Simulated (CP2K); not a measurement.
**C3HN (cyanoacetylene): HF/3-21G**

Aim: the vertical electron affinity of C3HN (cyanoacetylene) at HF/3-21G, from 2 runs. 

The results are computed with CP2K 2026.2.

7 further runs of the same task are left out: 3 that didn't finish, 4 set aside as unsound or not needed.

**Measured values to compare with.**

NIST CCCBDB quotes, for the gas: dipole moment 3.72 D.

How close the calculation comes is told below.

### Step 1. The molecule

C3HN: 5 atoms, total charge 0, spin state singlet. SMILES: `C#CC#N`. The shape is that of a PBE0-D4/def2-TZVP optimisation.

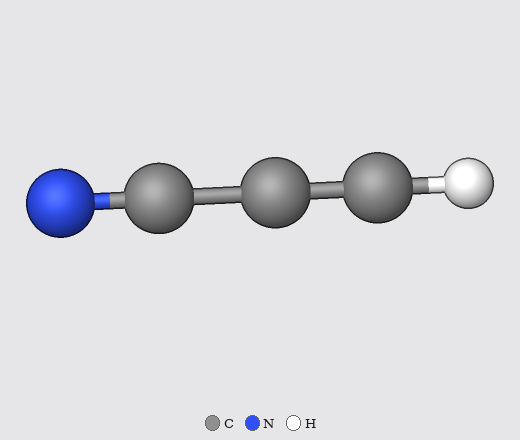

The structure, seen from a chosen angle (carbon grey, nitrogen blue, hydrogen white).

### Step 2. A single-point energy at HF/3-21G

Input file job.inp:

```
&FORCE_EVAL
    METHOD QUICKSTEP
    &DFT
        BASIS_SET_FILE_NAME ./3_21g.basis
        POTENTIAL_FILE_NAME POTENTIAL
        &QS
            METHOD GAPW
            EPS_DEFAULT 1.0E-10
        &END
        &MGRID
            CUTOFF 280
            REL_CUTOFF 50
            NGRIDS 4
        &END
        &POISSON
            PERIODIC NONE
            POISSON_SOLVER WAVELET
        &END
        &SCF
            SCF_GUESS ATOMIC
            EPS_SCF 1.0E-07
            MAX_SCF 80
            ADDED_MOS 10
            &DIAGONALIZATION
                ALGORITHM STANDARD
            &END
            &MIXING
                METHOD DIRECT_P_MIXING
                ALPHA 0.4
            &END
        &END
        &XC
            &XC_FUNCTIONAL NONE
            &END
            &HF
                FRACTION 1
                &SCREENING
                    EPS_SCHWARZ 1.0E-10
                &END
                &MEMORY
                    MAX_MEMORY 1050
                &END
            &END
        &END
        &PRINT
            &MOMENTS
                PERIODIC F
                REFERENCE COM
                MAX_MOMENT 1
            &END
            &MO ON
                ENERGIES T
                OCCUPATION_NUMBERS T
                NDIGITS 6
                &EACH
                    QS_SCF 0
                &END
                ADD_LAST NUMERIC
            &END
            &LOWDIN ON
            &END
            &HIRSHFELD OFF
            &END
        &END
    &END
    &SUBSYS
        &CELL
            ABC 14.7 14.7 14.7
            PERIODIC NONE
        &END
        &COORD
            C     -0.137800     1.253000     0.148800
            C     -0.000300     0.068900     0.002100
            C      0.157500    -1.280600    -0.165000
            N      0.291100    -2.418400    -0.305600
            H     -0.260600     2.303500     0.278300
        &END
        &TOPOLOGY
            &CENTER_COORDINATES
            &END
        &END
        &KIND C
            BASIS_SET 3-21G
            POTENTIAL ALL
            LEBEDEV_GRID 194
            RADIAL_GRID 100
        &END
        &KIND N
            BASIS_SET 3-21G
            POTENTIAL ALL
            LEBEDEV_GRID 194
            RADIAL_GRID 100
        &END
        &KIND H
            BASIS_SET 3-21G
            POTENTIAL ALL
            LEBEDEV_GRID 194
            RADIAL_GRID 100
        &END
    &END
&END

&GLOBAL
    PROJECT job
    RUN_TYPE ENERGY
    PRINT_LEVEL MEDIUM
&END
```

Run with:

```console
$ OMP_NUM_THREADS=1 cp2k.psmp job.inp > job.out
```

The program printed:

```text
CP2K| version string:                                       CP2K version 2026.2
[...]
 GLOBAL| Method name                                                        CP2K
[...]
 GLOBAL| Run type                                                         ENERGY
[...]
 DFT| Spin restricted Kohn-Sham (RKS) calculation                            RKS
 DFT| Multiplicity                                                             1
[...]
 DFT| Charge                                                                   0
[...]
 QS| Method:                                                                GAPW
[...]
 QS| Density cutoff [a.u.]:                                                140.0
[...]
 QS| Relative density cutoff [a.u.]:                                        25.0
[...]
                             - Atoms:                                          5
[...]
                             - Spherical basis functions:                     38
[...]
 Number of electrons:                                                         26
[...]
     1 P_Mix/Diag. 0.40E+00    2.4     0.75881925      -168.7924198460 -1.69E+02
[...]
    17 DIIS/Diag.  0.97E-07    1.6     0.00000006      -167.6137188394  1.14E-13
  *** SCF run converged in    17 steps ***
[...]
  Overlap energy of the core charge distribution:               0.00009912020128
  Self energy of the core charge distribution:               -136.54829055920760
  Core Hamiltonian energy:                                    -28.71982010241556
  Hartree energy:                                              52.74281691000821
  Exchange-correlation energy:                                  0.00000000000000
  Hartree-Fock Exchange energy:                               -22.25692434305486
[...]
                     Mulliken Population Analysis
 #  Atom  Element  Kind  Atomic population                           Net charge
       1     C        1          6.183200                             -0.183200
       2     C        1          6.014194                             -0.014194
       3     C        1          5.699883                              0.300117
       4     N        2          7.494233                             -0.494233
       5     H        3          0.608490                              0.391510
 # Total charge                             26.000000                 -0.000000
[...]
  Dipole moment [Debye]
    X= -0.4527421E+00 Y=  0.3870137E+01 Z=  0.4782173E+00  Total=      3.9257642
 ENERGY| Total FORCE_EVAL ( QS ) energy [hartree]           -167.613718839407170
[...]
```

Run time: 30 s. Hardware: 1 thread of Arm Neoverse V1, shared host; peak memory 1.1 GiB.

### Step 3. The doublet anion at the same level

Input file mol.inp:

```
&GLOBAL
 PROJECT mol
 RUN_TYPE ENERGY
 PRINT_LEVEL MEDIUM
&END GLOBAL

&FORCE_EVAL
 METHOD Quickstep
 &DFT
  BASIS_SET_FILE_NAME ./3_21g.basis
  POTENTIAL_FILE_NAME POTENTIAL
  CHARGE -1
  MULTIPLICITY 2
  SPIN_POLARIZED T
  # Quickstep
  &QS
   METHOD GAPW
   EPS_DEFAULT 1.0E-10
  &END QS
  &MGRID
   CUTOFF 280
   REL_CUTOFF 50
   NGRIDS 4
  &END MGRID
  &POISSON
   PERIODIC NONE
   POISSON_SOLVER WAVELET
  &END POISSON
  &SCF
   SCF_GUESS ATOMIC
   EPS_SCF 1.0E-06
   MAX_SCF 30
   &OT ON
    MINIMIZER DIIS
    PRECONDITIONER FULL_ALL
   &END OT
   &OUTER_SCF
    EPS_SCF 1.0E-06
    MAX_SCF 10
   &END OUTER_SCF
  &END SCF
  # exchange and correlation
  &XC
   &XC_FUNCTIONAL NONE
   &END XC_FUNCTIONAL
   &HF
    FRACTION 1
    &SCREENING
     EPS_SCHWARZ 1.0E-10
     SCREEN_ON_INITIAL_P F
    &END SCREENING
    &INTERACTION_POTENTIAL
     POTENTIAL_TYPE COULOMB
    &END INTERACTION_POTENTIAL
    &MEMORY
     MAX_MEMORY 1050
    &END MEMORY
   &END HF
  &END XC
  # extra output
  &PRINT
   &MOMENTS
    PERIODIC F
    REFERENCE COM
    MAX_MOMENT 1
   &END MOMENTS
   &MO_CUBES
    NLUMO 1
    NHOMO -1
    WRITE_CUBE F
   &END MO_CUBES
   &LOWDIN ON
   &END LOWDIN
   &HIRSHFELD OFF
   &END HIRSHFELD
  &END PRINT
 &END DFT
 &SUBSYS
  # box in angstrom
  &CELL
   ABC [angstrom] 14.7 14.7 14.7
   PERIODIC NONE
  &END CELL
  &COORD
   C     -0.137800     1.253000     0.148800
   C     -0.000300     0.068900     0.002100
   C      0.157500    -1.280600    -0.165000
   N      0.291100    -2.418400    -0.305600
   H     -0.260600     2.303500     0.278300
  &END COORD
  &TOPOLOGY
   &CENTER_COORDINATES
   &END CENTER_COORDINATES
  &END TOPOLOGY
  &KIND C
   BASIS_SET 3-21G
   POTENTIAL ALL
   LEBEDEV_GRID 194
   RADIAL_GRID 100
  &END KIND
  &KIND N
   BASIS_SET 3-21G
   POTENTIAL ALL
   LEBEDEV_GRID 194
   RADIAL_GRID 100
  &END KIND
  &KIND H
   BASIS_SET 3-21G
   POTENTIAL ALL
   LEBEDEV_GRID 194
   RADIAL_GRID 100
  &END KIND
 &END SUBSYS
&END FORCE_EVAL
```

Run with:

```console
$ OMP_NUM_THREADS=1 cp2k.psmp mol.inp > mol.out
```

The program printed:

```text
CP2K| version string:                                       CP2K version 2026.2
[...]
 GLOBAL| Method name                                                        CP2K
[...]
 GLOBAL| Run type                                                         ENERGY
[...]
 DFT| Spin unrestricted (spin-polarized) Kohn-Sham calculation               UKS
 DFT| Multiplicity                                                             2
[...]
 DFT| Charge                                                                  -1
[...]
 QS| Method:                                                                GAPW
[...]
 QS| Density cutoff [a.u.]:                                                140.0
[...]
 QS| Relative density cutoff [a.u.]:                                        25.0
[...]
                             - Atoms:                                          5
[...]
                             - Spherical basis functions:                     38
[...]
 Number of electrons:                                                         14
[...]
     1 OT DIIS     0.15E+00    2.6     0.16800014      -160.4598680201 -1.60E+02
[...]
    17 OT DIIS     0.15E+00    2.1     0.00000093      -167.5369428556 -2.02E-09
  *** SCF run converged in    17 steps ***
[...]
  Overlap energy of the core charge distribution:               0.00009912020128
  Self energy of the core charge distribution:               -136.54829055920760
  Core Hamiltonian energy:                                    -28.10890692037916
  Hartree energy:                                              52.49893489289982
  Exchange-correlation energy:                                  0.00000000000000
  Hartree-Fock Exchange energy:                               -22.62584077459454
[...]
                     Mulliken Population Analysis
 #  Atom  Element  Kind  Atomic population (alpha,beta) Net charge  Spin moment
       1     C        1         3.655462     2.833262    -0.488724     0.822200
       2     C        1         2.973338     3.155971    -0.129309    -0.182633
       3     C        1         2.904829     3.016756     0.078416    -0.111927
       4     N        2         4.119439     3.577401    -0.696840     0.542038
       5     H        3         0.346932     0.416610     0.236458    -0.069678
 # Total charge and spin       14.000000    13.000000    -1.000000     1.000000
[...]
  Dipole moment [Debye]
    X= -0.2721220E+00 Y=  0.2319896E+01 Z=  0.2857083E+00  Total=      2.3532103
[...]
 HOMO - LUMO gap [eV] :   13.718200
 ENERGY| Total FORCE_EVAL ( QS ) energy [hartree]           -167.536942855603314
[...]
```

Run time: 1.7 min. Hardware: 1 thread of Arm Neoverse V1, shared host; peak memory 1.2 GiB.

### Step 4. Outcome

Level: HF/3-21G.

| quantity | value |
| --- | --- |
| singlet C3HN: total energy | -167.61372 Eh |
| singlet C3HN: dipole moment | 3.93 D |
| singlet C3HN: HOMO energy | -11.57 eV |
| singlet C3HN: LUMO energy | 2.83 eV |
| singlet C3HN: HOMO–LUMO gap | 14.40 eV |
| doublet anion: total energy | -167.53694 Eh |
| doublet anion: HOMO energy (highest over α and β) | 1.37 eV |
| doublet anion: LUMO energy (lowest over α and β) | 9.89 eV |
| doublet anion: ⟨S²⟩ | 0.812 |
| vertical electron affinity (to the doublet anion) | -2.089 eV |

The anion lies 2.09 eV (48 kcal/mol) above the neutral: the electron isn't bound at this level, and such a value depends on the basis. Without diffuse functions anions come out too high. Hartree–Fock misses the correlation that binds many anions. At HF/3-21G: The measured dipole moment is 3.72 D (NIST CCCBDB); the computed value is 0.21 D (6 %) too high. The HOMO (doublet anion) lies at positive energy, 1.37 eV: the electron is unbound at this level or held by a compact basis; values depend on the basis.
